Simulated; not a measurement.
Single-point calculation, with input and output: LaGeI

The run: single-point calculation of LaGeI (P-3m1, 6 atoms in the cell). Method and program: DFT PBE, scalar-relativistic, plane waves, PAW, no spin polarisation.

The structure derives from a Materials Project entry. Figures and captions count atoms from 1; the log counts them from 0 in places.

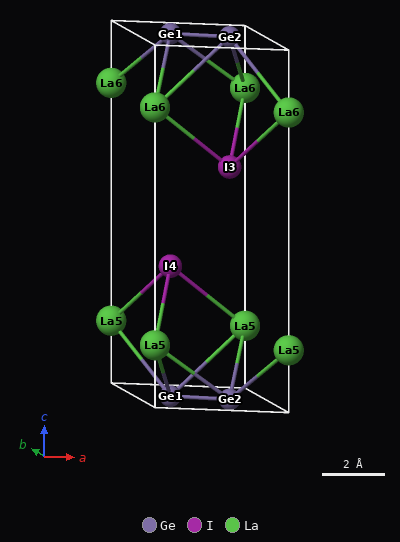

The structure as given in the input (ball-and-stick view of the cell of the calculation, seen slightly off an axis; atoms are numbered from 1 in the order of the input). An atom can appear more than once, as a periodic image. Near neighbours in the periodic cell (some may lie outside the picture): Ge has 3 Ge at 2.56 Å and 6 La at 3.21 to 3.35 Å; I has 3 La at 3.32 Å; La has 6 Ge at 3.21 to 3.35 Å and 3 I at 3.32 Å.

**The input**
```yaml
crystal:
  lattice:
    - [4.42018689, 0.0, 0.0]
    - [-2.21009344, 3.82799413, 0.0]
    - [0.0, 0.0, 11.96034463]
  atoms:
    - { symbol: Ge, position: [0.3333333333, 0.6666666667, 0.99076891] }
    - { symbol: Ge, position: [0.6666666667, 0.3333333333, 0.00923109] }
    - { symbol: I, position: [0.6666666667, 0.3333333333, 0.6503609] }
    - { symbol: I, position: [0.3333333333, 0.6666666667, 0.3496391] }
    - { symbol: La, position: [0.0, 0.0, 0.17202414] }
    - { symbol: La, position: [0.0, 0.0, 0.82797586] }
basis:
  ecutwfc: 420
kpoints:
  mp_grid: { grid: [6, 6, 2] }
hamiltonian:
  xc: pbe
scf:
  occupations: { method: gaussian, width: 0.1 }
output:
  forces: true
  stress: true
  eigenvalues: true
```

Launched with:
```bash
dft run input.yaml --threads 8 --pin off --max-ram 14336MiB --backend cpu --events-out ev --progress --plain --runs-dir out
```

**What the program printed**
```
Engine: dft, aarch64-unknown-linux-gnu
Pseudopotentials: kind: paw
Pseudopotential: Ge, paw, valence charge 14, recommended cutoff 420 eV (normal), Ge.paw
Pseudopotential: I, paw, valence charge 17, recommended cutoff 420 eV (normal), I.paw
Pseudopotential: La, paw, valence charge 11, recommended cutoff 420 eV (normal), La.paw
Functional definition: PBE
  parameter kappa = 0.804
  parameter beta = 0.06672455060314922
  exchange = pbe_x(kappa = kappa, mu = beta*pi^2/3)
  correlation = pbe_c(beta = beta)
Crystal: 6 atoms, lattice volume = 202.374 Å³
Basis set: ecut = 420 eV, 3969 PW (Γ), exchange–correlation on 60×60×160 points (8 copies of the dense FFT grid, shifted against one another)
Bands: 51, of which v1, the nominal top of the filled ones, is band 42 counted from 1 (41 counted from 0)
Symmetry: 12 space group operations
Space group: P-3m1 (ITA 164), of the structure as read, at distance tolerance 5.9e-5 Å
k-points: 14 of 72
Non-local potential: Ge, projectors of the file, l = 0: 2, l = 1: 2, l = 2: 3, l = 3: 1
Non-local potential: I, projectors of the file, l = 0: 2, l = 1: 2, l = 2: 2, l = 3: 2
Non-local potential: La, projectors of the file, l = 0: 3, l = 1: 2, l = 2: 2, l = 3: 3
PAW form: soft (Blöchl's): semilocal exchange-correlation on the pseudo side does not see the compensation charge
PAW one-centre angular grid: Ge, 590 points (default); XC on 64 Gauss nodes
PAW one-centre angular grid: I, 590 points (default); XC on 64 Gauss nodes
PAW one-centre angular grid: La, 590 points (default); XC on 64 Gauss nodes
Initial density: superposition of atomic densities (neutral atoms: chi_scale 0, normalization atom), corrected by the library's trained network
Initial wavefunctions: pseudopotential atomic-orbital guess
Functional: x = pbe(κ = 0.804, μ = 0.2195149727645171), c = pbe(β = 0.06672455060314922)
SCF iter   1: F=—  HF=-36122.822425 eV  |F-HF|=—  |Δ(HF+E_count)|=         —  Δρ=2.56e-3  dr2=1.88e-2  ethr=1.77e-3  ⟨swp⟩=6.2  Hψ=2562  notcnv=0
preconditioner: auto → LDOS  [metal: Δε(μ)=0.080 eV  Ē_g=9.990 eV  σ=0.100 eV  W_gap=0.42  n_scr=50 (ndim 8)  ℏωp=16.5 eV  f_vac=0.091  D(μ)=1.54/eV (n_scr^D=4)  β→1.0]
SCF iter   2: F=—  HF=-36122.819457 eV  |F-HF|=—  |Δ(HF+E_count)|=   2.97e-3  Δρ=1.47e-3  dr2=8.53e-3  ethr=2.24e-5  ⟨swp⟩=2.9  Hψ=1540  notcnv=0  defer=52
SCF iter   3: F=—  HF=-36122.816913 eV  |F-HF|=—  |Δ(HF+E_count)|=   2.54e-3  Δρ=3.93e-4  dr2=6.13e-4  ethr=1.02e-5  ⟨swp⟩=2.1  Hψ=1168  notcnv=0  defer=52
SCF iter   4: F=—  HF=-36122.816783 eV  |F-HF|=—  |Δ(HF+E_count)|=   1.29e-4  Δρ=1.30e-4  dr2=9.03e-5  ethr=7.30e-7  ⟨swp⟩=2.6  Hψ=1454  notcnv=0  defer=52
SCF iter   5: F=—  HF=-36122.816771 eV  |F-HF|=—  |Δ(HF+E_count)|=   1.27e-5  Δρ=4.29e-5  dr2=6.38e-6  ethr=1.08e-7  ⟨swp⟩=2.0  Hψ=1305  notcnv=0
SCF iter   6: F=—  HF=-36122.816771 eV  |F-HF|=—  |Δ(HF+E_count)|=   2.42e-9  Δρ=1.59e-5  dr2=4.94e-7  ethr=7.59e-9  ⟨swp⟩=2.0  Hψ=1249  notcnv=0
SCF iter   7: F=-36122.816771 eV  HF=-36122.816771 eV  |F-HF|=1.35e-8  |Δ(HF+E_count)|=   2.46e-7  Δρ=5.95e-6  dr2=7.25e-8  ethr=1.19e-10  ⟨swp⟩=13.3  Hψ=3580  notcnv=0
SCF 1 converged in 7 iterations: F = -36122.816771 eV  dr2 = 7.25e-8
  greatest PAW one-centre occupation: 0.999 electrons in one spin orbital (limit 2), on the I atom at site 3 (counted from 0), in its partial waves of l = 2
```

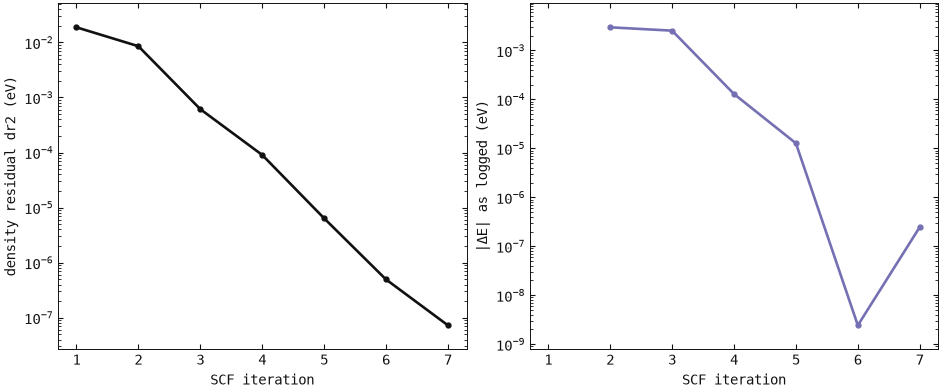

Convergence of the self-consistent field: density residual dr2 and size of the energy change against the SCF iteration. The residual falls at every step.

```
SCF converged after 7 iterations
Free energy (F): -36122.816771 eV
Harris-Foulkes:  -36122.816771 eV  (|F-HF|=1.35e-8)
Internal energy: -36122.808323 eV  (E = F + TS)
E sigma→0 (E₀):  -36122.812547 eV
Entropy (-TS):   -0.008448 eV (-1.408 meV/atom)
Fermi energy:    8.747748 eV
--- Per-component energies (eV) ---
  E_band       = -1141.187400
  E_kinetic    = 982.677197
  E_local      = -11711.995950  (includes V_loc(G=0)·N_el)
  E_nonlocal   = 846.310481
  E_hartree    = 5504.255198
  E_xc         = -686.113921
  E_vxc        = -681.750860  (∫ρ·V_xc dr)
  E_paw        = -24504.778814  (= ΣΔE_a)
  E_vpaw       = -1584.945167  (= ΣTr[D̂ρ^β])
  E_aug_tail   = 0.000539  (compensation charges beyond the density's cutoff)
  E_ewald      = -6553.163053
  E_smearing   = -0.008448  (= −TS)
  E_closure    = 0.000000  (closes the sum)
  Σ components = -36122.816771   (vs F -36122.816771, Δ=0.00e0)
--- Forces (eV/Å), atoms counted from 1 ---
  atom   1  Ge    -0.00000000     0.00000000    -0.11645409
  atom   2  Ge     0.00000000    -0.00000000     0.11645409
  atom   3  I     -0.00000000     0.00000000     0.12291078
  atom   4  I      0.00000000    -0.00000000    -0.12291078
  atom   5  La    -0.00000000    -0.00000000    -0.03826652
  atom   6  La     0.00000000     0.00000000     0.03826652
  max |Σ_I F_I| component: 5.78e-18 eV/Å
--- Stress (GPa, compression-positive) ---
        0.374546      -0.000000       0.000000
       -0.000000       0.374546      -0.000000
        0.000000      -0.000000      -0.364730
  P = ⅓ Tr σ = 0.1281 GPa (1.281 kbar)
--- Band table (eV; the first three rows and the last of 14) ---
  k-point 0: bands = ["-36.9007", "-36.9007", "-36.9006", "-36.9006", "-36.8991", "-36.8991", "-36.8937", "-36.8937", "-36.8937", "-36.8937", "-24.3717", "-24.3592", "-15.6131", "-15.6131", "-15.5391", "-15.5391", "-15.5235", "-15.4989", "-15.4989", "-15.4360", "-15.4360", "-15.3863", "-8.4055", "-8.1340", "-7.9758", "-7.9758", "-7.9516", "-7.9516", "-4.6451", "-4.4561", "-2.0283", "4.3689", "4.6079", "5.4907", "5.8019", "5.8019", "6.0047", "6.0047", "6.4267", "6.4267", "6.8392", "8.4797", "8.7407", "8.7407", "9.7078", "9.9240", "9.9240", "10.2423", "10.3049", "10.3049", "10.3114"]
  k-point 1: bands = ["-36.9007", "-36.9007", "-36.9006", "-36.9006", "-36.8992", "-36.8991", "-36.8937", "-36.8937", "-36.8937", "-36.8937", "-24.3717", "-24.3592", "-15.6131", "-15.6131", "-15.5391", "-15.5391", "-15.5235", "-15.4989", "-15.4989", "-15.4360", "-15.4360", "-15.3863", "-8.4041", "-8.1360", "-7.9758", "-7.9758", "-7.9516", "-7.9516", "-4.5983", "-4.5061", "-2.0221", "4.0371", "5.2949", "5.3943", "5.8538", "5.8538", "5.9255", "5.9255", "6.3949", "6.4597", "6.4597", "8.6517", "8.7303", "8.7303", "9.7002", "9.9213", "9.9213", "10.1900", "10.2982", "10.2982", "10.3158"]
  k-point 2: bands = ["-36.9008", "-36.9007", "-36.9006", "-36.9006", "-36.8991", "-36.8991", "-36.8937", "-36.8937", "-36.8936", "-36.8936", "-24.3668", "-24.3547", "-15.6336", "-15.6280", "-15.5452", "-15.5289", "-15.5219", "-15.4890", "-15.4734", "-15.4394", "-15.4337", "-15.3878", "-8.3613", "-8.1122", "-8.0784", "-8.0312", "-7.9946", "-7.9673", "-4.5720", "-4.4186", "-1.8312", "3.5748", "4.6706", "4.7119", "5.5625", "5.6439", "5.7560", "5.8393", "6.1463", "6.5313", "7.7016", "8.4241", "8.9847", "9.2843", "9.5370", "10.0096", "10.0419", "10.2356", "10.2703", "10.2863", "10.2981"]
  k-point 13: bands = ["-36.9008", "-36.9007", "-36.9007", "-36.9007", "-36.8989", "-36.8989", "-36.8935", "-36.8935", "-36.8935", "-36.8935", "-24.3497", "-24.3385", "-15.7030", "-15.5994", "-15.5994", "-15.5302", "-15.4844", "-15.4844", "-15.4271", "-15.4181", "-15.4122", "-15.4122", "-8.2472", "-8.2472", "-8.1967", "-8.1643", "-8.1643", "-7.9960", "-4.3397", "-4.3397", "0.0214", "0.0214", "4.3116", "4.7422", "4.7422", "4.9299", "5.4242", "5.4242", "5.5160", "7.0741", "7.0741", "9.4630", "9.4630", "9.9070", "10.0761", "10.1505", "10.1505", "10.2925", "10.3213", "10.3213", "10.3497"]
```

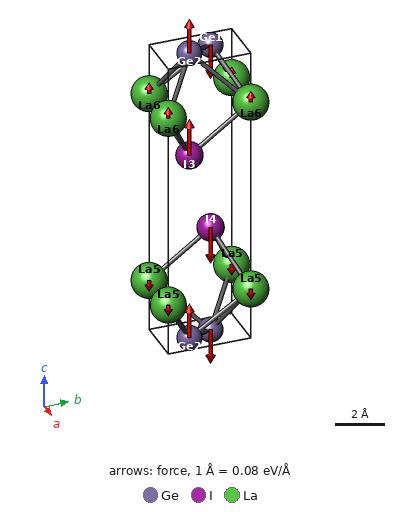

Forces on the atoms as red arrows (ball-and-stick view of the cell of the calculation, seen slightly off an axis; atoms are numbered from 1 in the order of the input). The largest act on I3, I4 (0.12 eV/Å); Ge1, Ge2 (0.12 eV/Å); La5, La6 (0.04 eV/Å). The geometry is not a stationary point of this energy.

**Results in brief**

| quantity | value |
| --- | --- |
| outcome | converged |
| space group (tolerance 0.01 Å) | P-3m1 (164) |
| electrons treated | 84 |
| free energy | −36122.8168 eV |
| Fermi energy | 8.748 eV |
| gap on the k-point mesh | none (metallic) |
| pressure | 0.13 GPa |
| largest force (length of the vector) | 0.123 eV/Å |
| hardware | 8 threads of Arm Neoverse V2, 24 GiB of memory available, shared host |
| wall time | 1.3 s (CPU time 8.2 s) |
| peak memory | 0.86 GiB |
